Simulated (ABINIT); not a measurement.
BaO (Fm-3m): ε∞ against volume

The cell of BaO (Fm-3m) is scaled evenly and the response computed anew at each volume, on one mesh.

Symmetry: Fm-3m, No. 225, cubic system. Conventional cell: a = 5.500 Å, b = 5.500 Å, c = 5.500 Å, α = 90.00°, β = 90.00°, γ = 90.00°. Around Ba on site a lie 6 O at 2.75 Å. O on site b is surrounded by 6 Ba at 2.75 Å.

Method: ABINIT 10.8.3, PBE, independent particles, k-mesh 10×10×10, Lorentzian half width 0.04 eV.

Launch of the response step: `optic optic.abi`. The series took 2.8 min in all, its band step included, on 4 threads of Arm Neoverse V2 (shared host).

| V/V₀ | V (Å³, primitive cell) | ε∞ |
| --- | --- | --- |
| 0.94 | 39.10 | ? |
| 0.97 | 40.35 | 4.4283 |
| 1.00 | 41.59 | 4.4039 |
| 1.03 | 42.84 | 4.3754 |
| 1.06 | 44.09 | 4.3512 |

For small changes the quantity should be close to linear in ln V.

Working, on the rows shown:

| x = ln(V/V₀) | y = ε∞ |
| --- | --- |
| -0.0304592 | 4.4283 |
| 0 | 4.4039 |
| 0.0295588 | 4.3754 |
| 0.0582689 | 4.3512 |

Means: x̄ = 0.014342, ȳ = 4.3897. Σ(x − x̄)(y − ȳ) = -0.003842, Σ(x − x̄)² = 0.004374. Slope = -0.003842 / 0.004374 = -0.8783; intercept = ȳ − slope · x̄ = 4.4023. The line misses the rows shown by at most 0.0016.

Problem. Predict the last column of the withheld row from the fit.

Solution. At x = -0.061875 the line gives y = 4.4566. The run gave 4.4665, so the extrapolation is off by 0.0099, 9 % of the range in the table. Beyond its data the fit drifts from the curve.

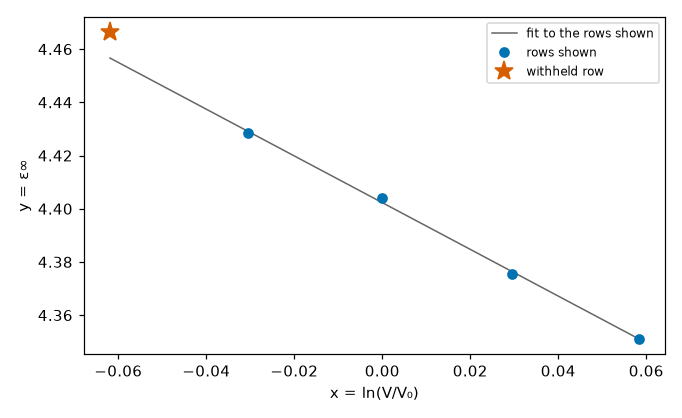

Between the rows on either side of x = 0 the slope is (4.3754 − 4.4283) / (0.029559 − (-0.030459)) = -0.8814. So d ln ε∞/d ln V = -0.20 at V₀: ε∞ rises under slight compression. Fixed polarisabilities with Lorentz local fields (Clausius-Mossotti) would give −(ε − 1)(ε + 2)/3ε = -1.65, so the polarisability itself falls as the cell is compressed. The slopes between neighbouring rows jump (-1.2, -0.8, -0.96, -0.84), which marks a change of the band edge or numerical noise, so this slope is rough. The cell comes from an older database entry, whose edges can be off by a per cent or so. Excitons are left out and so are local fields; PBE gaps are as a rule too small. The values come from a sum over the points of one k-mesh and carry its error, which grows as the direct gap shrinks. Spin-orbit coupling is left out.
